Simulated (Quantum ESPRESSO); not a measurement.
# KClO3: valence-band photoemission, part 8 of 11

What would valence photoemission of KClO3 look like, and what sets its shape?

Quantum ESPRESSO 7.5; DFT, PBEsol, plane waves, ultrasoft GBRV pseudopotentials, scalar-relativistic (the session's first sound run).

So far. Step 5 (The base run: bands): The path shows a direct gap of 5.14 eV (valence top at T, conduction bottom at T). Step 6 (With LDA: self-consistent run): At this level the gap is 5.07 eV on the k-mesh of the self-consistent run, which can miss the band edges.

### Step 9. With LDA: bands

Level of this step: DFT, LDA, plane waves, ultrasoft GBRV pseudopotentials, scalar-relativistic (Quantum ESPRESSO).

The bands are solved at chosen points on the fixed potential.

Input file bands.in:

```
&control
  calculation = 'bands'
  prefix = 'pes'
  outdir = './tmp'
  pseudo_dir = './pp'
  verbosity = 'high'
/
&system
  ibrav = 0
  nat = 5
  ntyp = 3
  ecutwfc = 40.0
  ecutrho = 200.0
  occupations = 'smearing'
  nbnd = 31
  smearing = 'fd'
  degauss = 0.00147
/
&electrons
  conv_thr = 3e-08
  mixing_beta = 0.5
  electron_maxstep = 120
  diago_full_acc = .true.
/
ATOMIC_SPECIES
K 39.0983 k_lda_v1.4.uspp.F.UPF
Cl 35.4500 cl_lda_v1.4.uspp.F.UPF
O 15.9990 o_lda_v1.2.uspp.F.UPF
CELL_PARAMETERS angstrom
 2.912008200 1.681248718 3.034903401
 -2.912008200 1.681248718 3.034903401
 0.000000000 -3.362497436 3.034903401
ATOMIC_POSITIONS crystal
K 0.981463000 0.981463000 0.981463000
Cl 0.489136000 0.489136000 0.489136000
O 0.412752000 0.412752000 0.828861000
O 0.412752000 0.828861000 0.412752000
O 0.828861000 0.412752000 0.412752000
K_POINTS crystal
87
 0.00000000 0.00000000 0.00000000 1
 0.04166667 0.04166667 0.04166667 1
 0.08333333 0.08333333 0.08333333 1
 0.12500000 0.12500000 0.12500000 1
 0.16666667 0.16666667 0.16666667 1
 0.20833333 0.20833333 0.20833333 1
 ! [... 79 more points ...]
 0.04166667 0.00000000 0.04166667 1
 0.00000000 0.00000000 0.00000000 1
```

Run with:

```sh
> OMP_NUM_THREADS=1 mpirun -n 4 pw.x -nk 4 -in bands.in > bands.out
```

What it wrote:

```text
[banner, memory and clock lines left out]
Program PWSCF v.7.5 starts

          URL

     Atomic positions and unit cell read from directory:
     ./tmp/pes.save/

     Message from routine setup:
     using ibrav=0 with symmetry is DISCOURAGED, use correct ibrav instead

     G-vector sticks info

     bravais-lattice index     =            0
     lattice parameter (alat)  =       8.5597  a.u.
     unit-cell volume          =     601.6131 (a.u.)^3
     number of atoms/cell      =            5
     number of atomic types    =            3
     number of electrons       =        34.00
     number of Kohn-Sham states=           31
     kinetic-energy cutoff     =      40.0000  Ry
     charge density cutoff     =     200.0000  Ry
     Exchange-correlation= SLA  PZ   NOGX NOGC
                           (   1   1   0   0   0   0   0)

     celldm(1)=   8.559652  celldm(2)=   0.000000  celldm(3)=   0.000000
     celldm(4)=   0.000000  celldm(5)=   0.000000  celldm(6)=   0.000000

     crystal axes: (cart. coord. in units of alat)
               a(1) = (   0.642888   0.371172   0.670020 )
               a(2) = (  -0.642888   0.371172   0.670020 )
               a(3) = (   0.000000  -0.742343   0.670020 )

     reciprocal axes: (cart. coord. in units 2 pi/alat)
               b(1) = (  0.777740  0.449029  0.497498 )
               b(2) = ( -0.777740  0.449029  0.497498 )
               b(3) = (  0.000000 -0.898057  0.497498 )

     PseudoPot. # 1 for K  read from file:
     ./pp/k_lda_v1.4.uspp.F.UPF
     Pseudo is Ultrasoft + core correction, Zval =  9.0
     Generated by new atomic code, or converted to UPF format
     Using radial grid of  841 points,  6 beta functions with:
                l(1) =   0
                l(2) =   0
                l(3) =   1
                l(4) =   1
                l(5) =   2
                l(6) =   2
     Q(r) pseudized with  6 coefficients,  rinner =    1.500   1.500   1.500
                                                       1.500   1.500

     PseudoPot. # 2 for Cl read from file:
     ./pp/cl_lda_v1.4.uspp.F.UPF
     Pseudo is Ultrasoft + core correction, Zval =  7.0
     Generated by new atomic code, or converted to UPF format
     Using radial grid of  909 points,  6 beta functions with:
                l(1) =   0
                l(2) =   0
                l(3) =   1
                l(4) =   1
                l(5) =   2
                l(6) =   2
     Q(r) pseudized with  8 coefficients,  rinner =    1.300   1.300   1.300
                                                       1.300   1.300

     PseudoPot. # 3 for O  read from file:
     ./pp/o_lda_v1.2.uspp.F.UPF
     Pseudo is Ultrasoft + core correction, Zval =  6.0
     Generated by new atomic code, or converted to UPF format
     Using radial grid of  737 points,  5 beta functions with:
                l(1) =   0
                l(2) =   0
                l(3) =   1
                l(4) =   1
                l(5) =   2
     Q(r) pseudized with  8 coefficients,  rinner =    0.900   0.900   0.900
                                                       0.900   0.900

     atomic species   valence    mass     pseudopotential
     K                 9.00    39.09830     K ( 1.00)
     Cl                7.00    35.45000     Cl( 1.00)
     O                 6.00    15.99900     O ( 1.00)

      6 Sym. Ops. (no inversion) found

                                    s                        frac. trans.

      isym =  1     identity

 cryst.   s( 1) = (     1          0          0      )
                  (     0          1          0      )
                  (     0          0          1      )

 cart.    s( 1) = (  1.0000000  0.0000000  0.0000000 )
                  (  0.0000000  1.0000000  0.0000000 )
                  (  0.0000000 -0.0000000  1.0000000 )

      isym =  2     120 deg rotation - cryst. axis [0,0,1]

 cryst.   s( 2) = (     0          1          0      )
                  (     0          0          1      )
                  (     1          0          0      )

 cart.    s( 2) = ( -0.5000000 -0.8660254 -0.0000000 )
                  (  0.8660254 -0.5000000 -0.0000000 )
                  (  0.0000000  0.0000000  1.0000000 )

      isym =  3     120 deg rotation - cryst. axis [0,0,-1]

 cryst.   s( 3) = (     0          0          1      )
                  (     1          0          0      )
                  (     0          1          0      )

 cart.    s( 3) = ( -0.5000000  0.8660254  0.0000000 )
                  ( -0.8660254 -0.5000000 -0.0000000 )
                  ( -0.0000000  0.0000000  1.0000000 )

      isym =  4     inv. 180 deg rotation - cart. axis [1,0,0]

 cryst.   s( 4) = (     0          1          0      )
                  (     1          0          0      )
                  (     0          0          1      )

 cart.    s( 4) = ( -1.0000000  0.0000000  0.0000000 )
                  ( -0.0000000  1.0000000  0.0000000 )
                  ( -0.0000000 -0.0000000  1.0000000 )

      isym =  5     inv. 180 deg rotation - cryst. axis [0,1,0]

 cryst.   s( 5) = (     1          0          0      )
                  (     0          0          1      )
                  (     0          1          0      )

 cart.    s( 5) = (  0.5000000  0.8660254  0.0000000 )
                  (  0.8660254 -0.5000000 -0.0000000 )
                  (  0.0000000  0.0000000  1.0000000 )

      isym =  6     inv. 180 deg rotation - cryst. axis [1,1,0]

 cryst.   s( 6) = (     0          0          1      )
                  (     0          1          0      )
                  (     1          0          0      )

 cart.    s( 6) = (  0.5000000 -0.8660254 -0.0000000 )
                  ( -0.8660254 -0.5000000 -0.0000000 )
                  ( -0.0000000  0.0000000  1.0000000 )

   Cartesian axes

     site n.     atom                  positions (alat units)
         1        K      tau(   1) = (   0.0000000  -0.0000000   1.9727990  )
         2        Cl     tau(   2) = (   0.0000000   0.0000000   0.9831924  )
         3        O      tau(   3) = (   0.0000000  -0.3088957   1.1084573  )
         4        O      tau(   4) = (  -0.2675115   0.1544478   1.1084573  )
         5        O      tau(   5) = (   0.2675115   0.1544478   1.1084573  )

   Crystallographic axes

     site n.     atom                  positions (cryst. coord.)
         1        K      tau(   1) = (  0.9814630  0.9814630  0.9814630  )
         2        Cl     tau(   2) = (  0.4891360  0.4891360  0.4891360  )
         3        O      tau(   3) = (  0.4127520  0.4127520  0.8288610  )
         4        O      tau(   4) = (  0.4127520  0.8288610  0.4127520  )
         5        O      tau(   5) = (  0.8288610  0.4127520  0.4127520  )

[...]
k = 0.0000 0.0000 0.0622 (  2564 PWs)   bands (ev):

   -25.4635 -22.0704 -16.8420 -16.8420  -9.1586  -9.1236  -9.1236  -8.5522
    -5.0847  -4.8166  -4.8166  -0.7019  -0.7019   0.3474   0.3474   1.0799
     1.3804   7.2099   8.4545   8.4545   8.6696  10.1103  10.1103  12.1984
    12.1984  12.3088  14.0930  14.1385  14.1385  16.1962  16.4563

          k =-0.0000 0.0000 0.1244 (  2555 PWs)   bands (ev):

   -25.4629 -22.0676 -16.8452 -16.8452  -9.1725  -9.1269  -9.1269  -8.5715
    -5.0628  -4.7945  -4.7945  -0.7199  -0.7199   0.3610   0.3610   1.1038
     1.3880   7.2764   8.3690   8.3690   8.6663  10.1815  10.1815  12.2084
    12.2096  12.2096  13.9632  14.1339  14.1339  16.5584  16.5584

          k = 0.0000 0.0000 0.1866 (  2570 PWs)   bands (ev):

   -25.4619 -22.0632 -16.8504 -16.8504  -9.1968  -9.1322  -9.1322  -8.6008
    -5.0296  -4.7593  -4.7593  -0.7477  -0.7477   0.3828   0.3828   1.1444
     1.4001   7.3793   8.2351   8.2351   8.6649  10.2978  10.2978  12.0533
    12.2188  12.2188  13.8510  14.1365  14.1365  16.6891  16.6891

          k =-0.0000 0.0000 0.2487 (  2567 PWs)   bands (ev):

   -25.4606 -22.0573 -16.8570 -16.8570  -9.2286  -9.1390  -9.1390  -8.6366
    -4.9887  -4.7132  -4.7132  -0.7824  -0.7824   0.4115   0.4115   1.2024
     1.4158   7.5030   8.0638   8.0638   8.6762  10.4561  10.4561  11.8663
    12.2169  12.2169  13.7758  14.1531  14.1531  16.7470  16.7470

          k =-0.0000 0.0000 0.3109 (  2579 PWs)   bands (ev):

   -25.4591 -22.0504 -16.8648 -16.8648  -9.2667  -9.1471  -9.1471  -8.6762
[...]
12.1991  12.1991  13.7188  14.1795  14.1795  16.2804  16.6521

          k = 0.0000 0.0000 0.3731 (  2562 PWs)   bands (ev):

[...]
12.1694  12.1694  13.6520  14.1983  14.1983  15.7029  16.4911

          k =-0.0000-0.0000 0.4353 (  2544 PWs)   bands (ev):

[...]
12.1423  12.1423  13.5543  14.1812  14.1812  15.2122  16.3355

          k = 0.0000-0.0000 0.4975 (  2571 PWs)   bands (ev):

[...]
12.1478  12.1478  13.4253  14.0985  14.0985  14.8125  16.2197

          k =-0.0000 0.0000 0.5597 (  2559 PWs)   bands (ev):

[...]
12.2393  12.2393  13.2897  13.9360  13.9360  14.4893  16.1555

          k = 0.0000-0.0000 0.6219 (  2550 PWs)   bands (ev):

[...]
12.4483  12.4483  13.1783  13.7018  13.7018  14.2334  16.1323

          k =-0.0000-0.0000 0.6841 (  2571 PWs)   bands (ev):

[...]
12.7282  12.7282  13.1096  13.4231  13.4231  14.0586  16.1296

          k = 0.0000 0.0000 0.7462 (  2556 PWs)   bands (ev):

[...]
12.9427  12.9427  13.0875  13.2114  13.2114  13.9949  16.1308

          k = 0.0167 0.0000 0.7462 (  2548 PWs)   bands (ev):

[...]
12.9268  12.9343  13.0973  13.2149  13.2199  14.0016  16.1316

          k = 0.0334 0.0000 0.7462 (  2550 PWs)   bands (ev):

[...]
12.8905  12.9107  13.1139  13.2236  13.2468  14.0211  16.1338

          k = 0.0501 0.0000 0.7462 (  2558 PWs)   bands (ev):

[...]
12.8464  12.8760  13.1253  13.2345  13.2906  14.0523  16.1377

          k = 0.0668 0.0000 0.7462 (  2558 PWs)   bands (ev):

[...]
k = 0.0834 0.0000 0.7462 (  2558 PWs)   bands (ev):

[...]
k = 0.1001 0.0000 0.7462 (  2552 PWs)   bands (ev):

[...]
k = 0.1168 0.0000 0.7462 (  2552 PWs)   bands (ev):

[...]
k = 0.1335 0.0000 0.7462 (  2558 PWs)   bands (ev):

[...]
k = 0.1502 0.0000 0.7462 (  2562 PWs)   bands (ev):

[...]
k = 0.1669 0.0000 0.7462 (  2560 PWs)   bands (ev):

[...]
k = 0.1836 0.0000 0.7462 (  2560 PWs)   bands (ev):

[...]
k = 0.6776-0.2756 0.2487 (  2560 PWs)   bands (ev):

[...]
k = 0.6535-0.2339 0.2487 (  2570 PWs)   bands (ev):

[...]
k = 0.6295-0.1922 0.2487 (  2564 PWs)   bands (ev):

[...]
k = 0.6054-0.1506 0.2487 (  2568 PWs)   bands (ev):

[...]
k = 0.5814-0.1089 0.2487 (  2568 PWs)   bands (ev):

[...]
k = 0.5573-0.0672 0.2487 (  2572 PWs)   bands (ev):

[...]
k = 0.5332-0.0255 0.2487 (  2564 PWs)   bands (ev):

[...]
k = 0.0565 0.0000 0.0000 (  2573 PWs)   bands (ev):

[...]
k = 0.1129 0.0000 0.0000 (  2565 PWs)   bands (ev):

[...]
k = 0.1694 0.0000 0.0000 (  2571 PWs)   bands (ev):

[...]
k = 0.2259 0.0000-0.0000 (  2583 PWs)   bands (ev):

[...]
k = 0.2823 0.0000 0.0000 (  2567 PWs)   bands (ev):

[...]
k = 0.3388 0.0000 0.0000 (  2567 PWs)   bands (ev):

[...]
k = 0.3953 0.0000-0.0000 (  2573 PWs)   bands (ev):

[...]
k = 0.4517-0.0000-0.0000 (  2577 PWs)   bands (ev):

[...]
k = 0.5082-0.0000-0.0000 (  2573 PWs)   bands (ev):

[...]
k = 0.5647-0.0000 0.0000 (  2575 PWs)   bands (ev):

[...]
k = 0.6211 0.0000 0.0000 (  2571 PWs)   bands (ev):

[...]
k = 0.6776 0.0000 0.0000 (  2559 PWs)   bands (ev):

[...]
k = 0.4389-0.1378 0.4975 (  2559 PWs)   bands (ev):

[...]
k = 0.4348-0.1450 0.4975 (  2561 PWs)   bands (ev):

[...]
k = 0.4306-0.1523 0.4975 (  2565 PWs)   bands (ev):

[...]
k = 0.4264-0.1595 0.4975 (  2565 PWs)   bands (ev):

[...]
k = 0.4222-0.1667 0.4975 (  2557 PWs)   bands (ev):

[...]
k = 0.4181-0.1739 0.4975 (  2558 PWs)   bands (ev):

[...]
k = 0.2592-0.1497 0.3317 (  2572 PWs)   bands (ev):

[...]
k = 0.2268-0.1310 0.2902 (  2566 PWs)   bands (ev):

[...]
11.9100  12.2257  13.4880  13.5807  14.5329  16.1095  16.6931

          k = 0.1944-0.1123 0.2487 (  2564 PWs)   bands (ev):

[...]
11.9174  12.2206  13.5809  13.7060  14.5785  16.2428  16.7717

          k = 0.1620-0.0935 0.2073 (  2564 PWs)   bands (ev):

[...]
11.9816  12.2153  13.6706  13.8130  14.5322  16.3902  16.8705

          k = 0.1296-0.0748 0.1658 (  2562 PWs)   bands (ev):

[...]
12.1036  12.2097  13.7707  13.9079  14.4362  16.4397  16.8791

          k = 0.0972-0.0561 0.1244 (  2560 PWs)   bands (ev):

[...]
12.2039  12.2182  13.8866  13.9940  14.3277  16.4059  16.7020

          k = 0.0648-0.0374 0.0829 (  2564 PWs)   bands (ev):

[...]
-5.1033  -4.7928  -4.7839  -0.7157  -0.7076   0.3109   0.3567   1.1094
     1.3679   7.2873   8.4033   8.4361   8.6966  10.1223  10.1842  12.1029
    12.1986  12.2958  14.0102  14.0687  14.2318  16.2830  16.5042

          k = 0.0324-0.0187 0.0415 (  2570 PWs)   bands (ev):

   -25.4635 -22.0708 -16.8422 -16.8414  -9.1594  -9.1232  -9.1227  -8.5459
    -5.0957  -4.8162  -4.8131  -0.7007  -0.6987   0.3341   0.3463   1.0817
     1.3752   7.2127   8.4633   8.4716   8.6775  10.0952  10.1111  12.1674
    12.1949  12.3337  14.1139  14.1218  14.1665  16.1092  16.4361

          k = 0.0000 0.0000 0.0000 (  2561 PWs)   bands (ev):

   -25.4637 -22.0713 -16.8409 -16.8409  -9.1538  -9.1223  -9.1223  -8.5455
    -5.0923  -4.8241  -4.8241  -0.6957  -0.6957   0.3427   0.3427   1.0720
     1.3779   7.1871   8.4839   8.4839   8.6711  10.0863  10.0863  12.1936
    12.1936  12.3431  14.1415  14.1415  14.1581  16.0350  16.4192

     XML data file, pseudopotentials, collected wavefunctions

                                        0.00s GPU  (    1891 calls)
```

The job ended after 65 s (4 MPI ranks of Arm Neoverse V1, shared host; 4.4 min of CPU time).

This step gave:

| Quantity | Value |
| --- | --- |
| gap on the path | 5.071 eV |
| least direct gap on the path | 5.071 eV |

Electronic bands along the path, in eV, zero at the valence-band maximum; v1 is the highest filled band, c1 the lowest empty one:

```csv
point,v4,v3,v2,v1,c1,c2,c3
Γ,-1.47,-1.47,-0.74,-0.43,5.38,6.67,6.67
T,-1.16,-1.16,-0.28,0.00,5.07,5.07,5.75
H2,-1.29,-1.21,-0.37,-0.05,5.21,5.28,6.16
jump to H0,-1.29,-1.21,-0.37,-0.05,5.21,5.28,6.16
L,-1.60,-1.55,-0.63,-0.42,5.67,6.72,7.10
Γ,-1.47,-1.47,-0.74,-0.43,5.38,6.67,6.67
S0,-1.58,-1.29,-0.52,-0.18,5.47,5.67,7.03
jump to S2,-1.58,-1.29,-0.52,-0.18,5.47,5.67,7.03
F,-1.59,-1.26,-0.49,-0.17,5.47,5.52,7.00
Γ,-1.47,-1.47,-0.74,-0.43,5.38,6.67,6.67
```

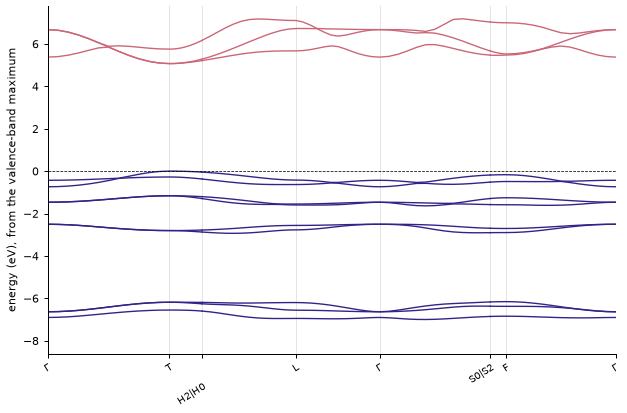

Electronic bands along the path; lines of filled and empty bands in two colours.

Side by side:

```csv
quantity,this run,base run,difference
gap on the path (eV),5.0706,5.1409,-0.0703
least direct gap on the path (eV),5.0706,5.1409,-0.0703
```

The two runs differ clearly in the gap on the path: 5.07 eV against 5.14 eV.

At this level the gap is 5.07 eV on the path.

[end of part 8 of 11]

[Logs are printed without paths, hosts, clocks, repeated set-up lines and the standing remarks that a program may print on its own settings, such as how far it seeks lower states.]

[Hosts, paths, dates, database ids (printed as entryN), source tags and the programs' standing remarks are cut or masked in the printed files.]

[Maps of the electrostatic potential energy from the unnamed code leave out the sawtooth potential of an applied field or a dipole correction, so their vacuum need not be flat; work functions include it.]

[Peak lists hold at most the 14 tallest peaks of each spectrum; further lines can be left out.]
